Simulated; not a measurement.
# PbS (Galena, Fm-3m): stress along the axis against strain, fitted and tested on a withheld row

The database entry behind the starting cell differs from later determinations by our own check (about 0.1 % short), so it need not match the best structure at ambient conditions.

System: PbS (Galena, Fm-3m), 1 S and 1 Pb in the cell. From the study “PbS (Galena, Fm-3m) under uniaxial strain along [110]”.

Method: DFT LDA, scalar-relativistic, plane waves, PAW; PAW set soft_1. Settings shared by all rows: cutoff 420 eV. Spin-orbit coupling is left out, which can matter for the heavy elements here. The PAW files were made for PBE; the program adapts parts of them to the functional of the run, but their partial waves stay those of PBE, an approximation that was not tested in this session. Only the zone centre was solved, so an instability at another wavevector cannot show here.

Stress is positive in compression; energies are extrapolated to zero smearing, and E0 is that at rest; imaginary frequencies occur in the series; the edges not held and the atoms are relaxed in each cell.

Results; the value marked ? is withheld:

| strain (%) | stress along the axis (GPa) |
| --- | --- |
| -4 | ? |
| -3 | 1.943 |
| -2 | 1.268 |
| -1 | 0.602 |
| 0 | -0.002 |
| 1 | -0.647 |
| 2 | -1.278 |
| 3 | -1.934 |
| 4 | -2.586 |

**Question.** Fit the rows given and predict the stress along the axis at strain = -4 %.

**Law.** Hooke's law makes the stress proportional to the strain at first, and higher-order elasticity bends the line, so a cubic is fitted; stress is positive in compression. In symbols, σ = c0 + c1 x + c2 x² + c3 x³, x in %, with stress along the axis in GPa.

**Fit.** Least squares on 8 rows gives c0 = -0.017784, c1 = -0.63063, c2 = 0.0028961 and c3 = -0.0015101.

| strain (%) | computed | fit | computed − fit |
| --- | --- | --- | --- |
| -3 | 1.943 | 1.9409 | 0.0021 |
| -2 | 1.268 | 1.2671 | 0.0009 |
| -1 | 0.602 | 0.6173 | -0.0153 |
| 0 | -0.002 | -0.0178 | 0.0158 |
| 1 | -0.647 | -0.6470 | 0.0000 |
| 2 | -1.278 | -1.2795 | 0.0015 |
| 3 | -1.934 | -1.9244 | -0.0096 |
| 4 | -2.586 | -2.5906 | 0.0046 |

The slope at zero strain gives a Young’s modulus of −100 c1 = 63.1 GPa along [110].

**Prediction.** At strain = -4 % the law predicts 2.6477 GPa. The computed value is 2.623 GPa, 0.0247 below the prediction (0.9 % of it). The row lies beyond the fitted rows, so this is an extrapolation. The miss is 2.8 times the rms residual of the fit, 0.0087.

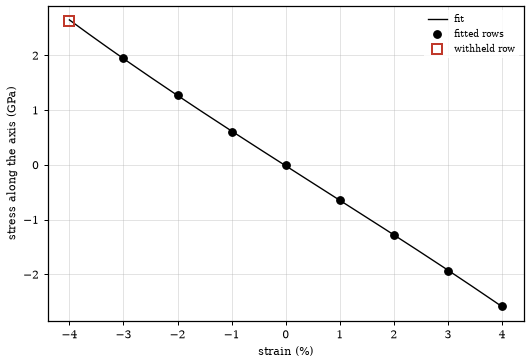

The rows, the fitted law and the withheld row.

Wall times in the study that this comes from, which may hold more runs than are used here (LDA, PbS, 2 atoms, cutoff 420 eV), all on 4 threads of Intel Xeon Platinum 8488C (Sapphire Rapids), shared host:

| run | k-mesh | runs | wall time |
| --- | --- | --- | --- |
| cell relaxation | 10×10×10 | 1 | 2.4 s |
| cell relaxation | 12×12×12 | 9 | 1.4 to 12 s each |
| DFPT phonons | 12×12×12 | 9 | 5.3 to 26 s each |

[Hosts, paths, dates, database ids (printed as entryN), source tags and the programs' standing remarks are cut or masked in the printed files.]
